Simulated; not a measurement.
# Thermal expansion of Ge

Germanium (Ge, space group Fd3̄m, No. 227), a = 5.676 Å. Computed with PBEsol phonons from the program in the quasi-harmonic approximation.

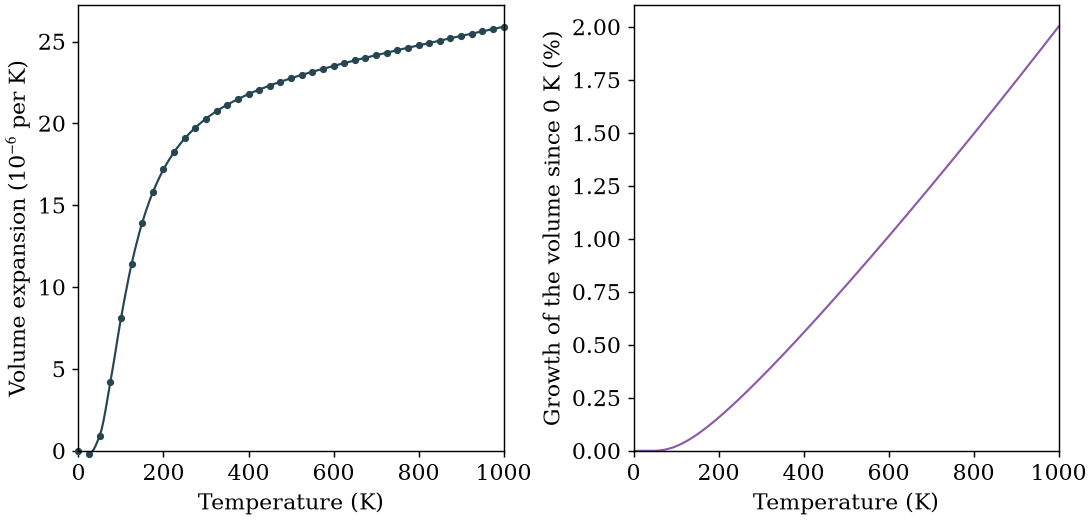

At 300 K the volume grows by 20.3 × 10⁻⁶ per kelvin, which is 6.8 × 10⁻⁶ for a length. From 0 to 1000 K the volume grows by 2.00 % in all. These are quasi-harmonic values: phonons at several volumes, no other anharmonic effects.

Run time: 3 min on 8 threads of Arm Neoverse V2, shared host (DFPT phonons, PBEsol, Ge, 2 atoms, k-mesh 16×16×16, cutoff 420 eV, q-mesh 4×4×4).
